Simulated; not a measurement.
# ZnSe: the cost of one run

Program: an electronic-structure code. Level of theory: DFT PBE, scalar-relativistic, plane waves, PAW. These are calculated values, not measurements.

2 further runs of the same task are left out: 2 set aside as unsound or not needed.

## Step 1: Starting point

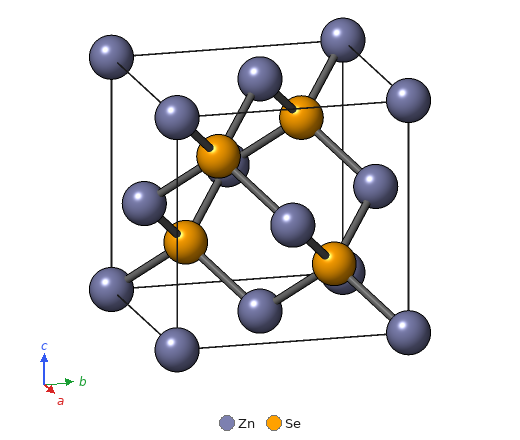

The starting structure, seen slightly off an axis (zinc blue, selenium orange). Atoms on the faces are drawn again on the opposite ones. The cell drawn here is the conventional one.

As a file:

```
Zn Se
1.0
     0.00000    2.86630    2.86630
     2.86630    0.00000    2.86630
     2.86630    2.86630    0.00000
Zn Se
1 1
Direct
  0.00000 0.00000 0.00000
  0.75000 0.75000 0.75000
```

This cell was relaxed beforehand with the same method: volume 23.55 Å³/atom, gap on the mesh 1.15 eV.

## Step 2: Relaxing at 50 GPa

What is minimised here is the enthalpy; the energy can go up as the cell is squeezed.

File input.yaml:

```yaml
crystal:
  lattice:
    - [0.0, 2.8663043628, 2.8663043628]
    - [2.8663043628, 0.0, 2.8663043628]
    - [2.8663043628, 2.8663043628, 0.0]
  atoms:
    - { symbol: Zn, position: [0.0, 0.0, 0.0] }
    - { symbol: Se, position: [0.75, 0.75, 0.75] }
basis:
  ecutwfc: 420
kpoints:
  mp_grid: { grid: [8, 8, 8] }
hamiltonian:
  xc: pbe
scf:
  occupations: { method: fixed }
output:
  forces: true
  stress: true
  eigenvalues: true
  write_density: true
  write_potential: true
  elf: true
  volumetric_format: npy
relax:
  adjacent_minimum: "off"
  f_tol: 0.001
  max_steps: 60
  cell: { stress_tol: 0.02, p_target: 50.0 }
```

Command:

```bash
$ dft run input.yaml --threads 1 --pin off --max-ram 3072MiB --backend cpu --events-out ev --progress --plain --runs-dir out
```

What time and memory should one allow on 1 thread of Intel Xeon 6975P-C (Granite Rapids), shared host?

About 21 s, with a peak of 0.38 GiB.
